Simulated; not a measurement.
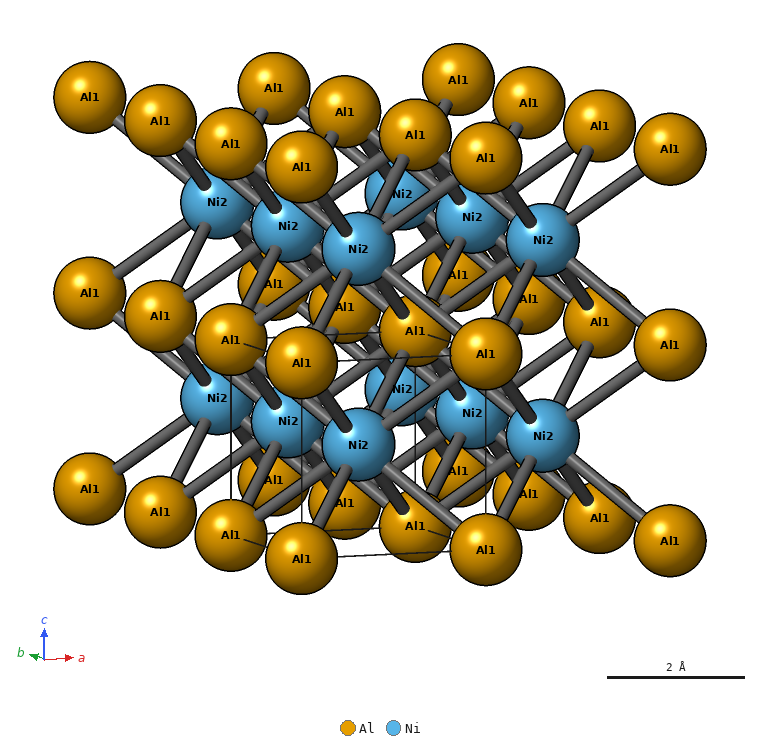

The structure as given in the input (ball-and-stick view of the cell of the calculation, repeated 2 × 3 × 2, seen slightly off an axis; atoms are numbered from 1 in the order of the input).

AlNi: single-point calculation

- system: AlNi (Pm-3m, 2 atoms in the cell)
- method: DFT RPBE, scalar-relativistic, plane waves, PAW, no spin polarisation

The structure derives from an entry of the Crystallography Open Database. Figures and captions count atoms from 1; the log counts them from 0 in places.

**The input**
```yaml
crystal:
  lattice:
    - [2.881, 0.0, 0.0]
    - [0.0, 2.881, 0.0]
    - [0.0, 0.0, 2.881]
  atoms:
    - { symbol: Al, position: [0.0, 0.0, 0.0] }
    - { symbol: Ni, position: [0.5, 0.5, 0.5] }
basis:
  ecutwfc: 420
kpoints:
  mp_grid: { grid: [6, 6, 6] }
hamiltonian:
  xc: rpbe
scf:
  occupations: { method: gaussian, width: 0.1 }
output:
  forces: true
  stress: true
  eigenvalues: true
```

Run as:
```bash
dft run input.yaml --threads 1 --pin off --max-ram 2560MiB --backend cpu --events-out ev --progress --plain --runs-dir out
```

**The program's output**
```
Engine: dft, aarch64-unknown-linux-gnu
Pseudopotentials: kind: paw
Pseudopotential: Al, paw, valence charge 3, recommended cutoff 420 eV (normal), Al.paw
Pseudopotential: Ni, paw, valence charge 18, recommended cutoff 420 eV (normal), Ni.paw
Functional definition: RPBE
  parameter kappa = 0.804
  parameter beta = 0.06672455060314922
  exchange = rpbe_x(kappa = kappa, mu = beta*pi^2/3)
  correlation = pbe_c(beta = beta)
Crystal: 2 atoms, lattice volume = 23.913 Å³
Basis set: ecut = 420 eV, 461 PW (Γ), exchange–correlation on 40×40×40 points (8 copies of the dense FFT grid, shifted against one another)
Bands: 15, of which v1, the nominal top of the filled ones, is band 11 counted from 1 (10 counted from 0)
Symmetry: 48 space group operations
Space group: Pm-3m (ITA 221), of the structure as read, at distance tolerance 2.9e-5 Å
k-points: 20 of 216
Non-local potential: Al, projectors of the file, l = 0: 2, l = 1: 2, l = 2: 1
Non-local potential: Ni, projectors of the file, l = 0: 3, l = 1: 2, l = 2: 3, l = 3: 1
PAW form: soft (Blöchl's): semilocal exchange-correlation on the pseudo side does not see the compensation charge
PAW frozen core: Al, regenerated for the run's functional, and the local potential with it (the file was generated under x = pbe(κ = 0.804, μ = 0.2195149727645171), c = pbe(β = 0.06672455060314922))
PAW frozen core: Ni, regenerated for the run's functional, and the local potential with it (the file was generated under x = pbe(κ = 0.804, μ = 0.2195149727645171), c = pbe(β = 0.06672455060314922))
PAW one-centre angular grid: Al, 110 points (default); XC on 64 Gauss nodes
PAW one-centre angular grid: Ni, 590 points (default); XC on 64 Gauss nodes
Initial density: superposition of atomic densities (neutral atoms: chi_scale 0, normalization atom), corrected by the library's trained network
Initial wavefunctions: pseudopotential atomic-orbital guess
Functional: x = rpbe, c = pbe(β = 0.06672455060314922)
SCF iter   1: F=—  HF=-6386.410858 eV  |F-HF|=—  |Δ(HF+E_count)|=         —  Δρ=3.31e-3  dr2=8.13e-4  ethr=1.77e-3  ⟨swp⟩=4.9  Hψ=1384  notcnv=0
preconditioner: auto → none  [insulator: Δε(μ)=0.298 eV  Ē_g=9.716 eV  σ=0.100 eV  W_gap=0.57  n_scr=6 (ndim 8)  ℏωp=27.4 eV  f_vac=0.000  D(μ)=1.42/eV (n_scr^D=18)  ε∞_Penn≈8.9]
SCF iter   2: F=—  HF=-6386.410887 eV  |F-HF|=—  |Δ(HF+E_count)|=   2.91e-5  Δρ=1.13e-3  dr2=1.10e-4  ethr=3.87e-6  ⟨swp⟩=2.0  Hψ=659  notcnv=0
SCF iter   3: F=—  HF=-6386.410932 eV  |F-HF|=—  |Δ(HF+E_count)|=   4.53e-5  Δρ=3.70e-4  dr2=9.73e-6  ethr=5.22e-7  ⟨swp⟩=1.0  Hψ=293  notcnv=0
SCF iter   4: F=—  HF=-6386.411005 eV  |F-HF|=—  |Δ(HF+E_count)|=   7.30e-5  Δρ=1.20e-5  dr2=1.13e-8  ethr=4.63e-8  ⟨swp⟩=2.6  Hψ=514  notcnv=0
iter 5 did not close the SCF: its close was put off for the readings that it lacked (scf_convergence_deferred on its scf_iter line)
SCF iter   5: F=-6386.411005 eV  HF=-6386.411005 eV  |F-HF|=2.57e-9  |Δ(HF+E_count)|=   1.08e-8  Δρ=4.17e-6  dr2=1.82e-9  ethr=5.38e-11  ⟨swp⟩=2.4  Hψ=475  notcnv=0
SCF iter   6: F=-6386.411005 eV  HF=-6386.411005 eV  |F-HF|=9.09e-13  |Δ(HF+E_count)|=  6.24e-10  Δρ=1.83e-7  dr2=4.49e-12  ethr=8.65e-12  ⟨swp⟩=2.4  Hψ=977  notcnv=0
SCF 1 converged in 6 iterations: F = -6386.411005 eV  dr2 = 4.49e-12
  greatest PAW one-centre occupation: 1.000 electrons in one spin orbital (limit 2), on the Ni atom at site 1 (counted from 0), in its partial waves of l = 1
SCF converged after 6 iterations
Free energy (F): -6386.411005 eV
Harris-Foulkes:  -6386.411005 eV  (|F-HF|=9.09e-13)
Internal energy: -6386.403909 eV  (E = F + TS)
E sigma→0 (E₀):  -6386.407457 eV
Entropy (-TS):   -0.007097 eV (-3.548 meV/atom)
Fermi energy:    14.154994 eV
--- Per-component energies (eV) ---
  E_band       = -334.661942
  E_kinetic    = 310.719924
  E_local      = -4445.979686  (includes V_loc(G=0)·N_el)
  E_nonlocal   = 647.014086
  E_hartree    = 1914.076181
  E_xc         = -126.403162
  E_vxc        = -140.438716  (∫ρ·V_xc dr)
  E_paw        = -2108.155781  (= ΣΔE_a)
  E_vpaw       = -534.130570  (= ΣTr[D̂ρ^β])
  E_aug_tail   = 0.000511  (compensation charges beyond the density's cutoff)
  E_ewald      = -2577.614375
  E_core_change = -0.061607  (= ΣΔE_core)
  E_smearing   = -0.007097  (= −TS)
  E_closure    = 0.000000  (closes the sum)
  Σ components = -6386.411005   (vs F -6386.411005, Δ=0.00e0)
--- Forces (eV/Å), atoms counted from 1 ---
  atom   1  Al    -0.00000000    -0.00000000     0.00000000
  atom   2  Ni     0.00000000    -0.00000000     0.00000000
  max |Σ_I F_I| component: 4.41e-29 eV/Å
--- Stress (GPa, compression-positive) ---
        6.183805       0.000000       0.000000
       -0.000000       6.183805       0.000000
        0.000000       0.000000       6.183805
  P = ⅓ Tr σ = 6.1838 GPa (61.838 kbar)
--- Band table (eV; the first three rows and the last of 20) ---
  k-point 0: bands = ["-89.3712", "-49.6939", "-49.6939", "-49.6939", "2.9425", "10.8587", "10.8587", "12.5619", "12.5619", "12.5619", "19.6122", "19.6122", "19.6122", "22.1607", "22.1607"]
  k-point 1: bands = ["-89.3709", "-49.6996", "-49.6935", "-49.6935", "3.4516", "10.7678", "10.9730", "12.3623", "12.3623", "12.5839", "16.5012", "20.2662", "20.2662", "22.1882", "24.6939"]
  k-point 2: bands = ["-89.3702", "-49.7110", "-49.6926", "-49.6926", "4.9358", "9.7003", "11.2133", "12.0115", "12.0115", "12.6283", "13.9532", "21.9923", "21.9923", "22.2568", "26.6743"]
  k-point 19: bands = ["-89.3671", "-49.7125", "-49.7125", "-49.7125", "9.9892", "9.9892", "9.9892", "13.1226", "13.1226", "16.0570", "16.0570", "16.0570", "17.9094", "18.5502", "18.5502"]
```

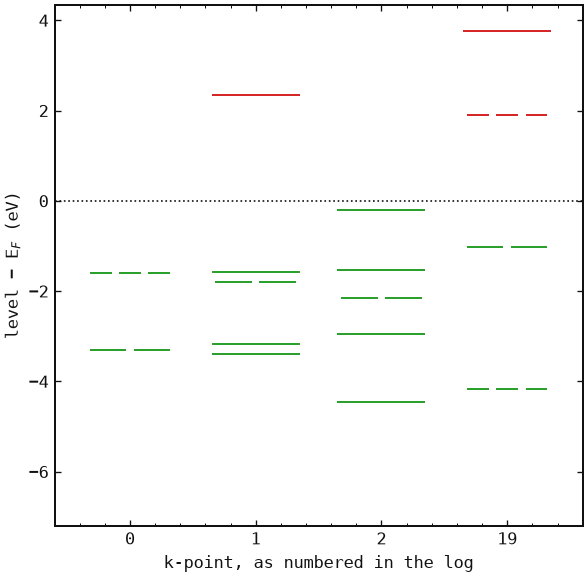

Kohn–Sham levels near the Fermi level (dotted) at the few k-points that the log prints; levels within 0.02 eV of each other stand side by side. The system is metallic on the full mesh.

**Key numbers**

| quantity | value |
| --- | --- |
| outcome | converged |
| space group (tolerance 0.01 Å) | Pm-3m (221) |
| electrons treated | 21 |
| free energy | −6386.4110 eV |
| Fermi energy | 14.155 eV |
| gap on the k-point mesh | none (metallic) |
| pressure | 6.18 GPa |
| largest force (length of the vector) | under 0.001 eV/Å |
| hardware | 1 thread of Arm Neoverse V1, 24 GiB of memory available, shared host |
| wall time | 0.79 s |
| peak memory | 0.26 GiB |

**Remarks**

The run has no spin polarisation, so a magnetic state may lie lower. The cell is under a pressure of 6.2 GPa at this level, so it is not at its equilibrium volume.
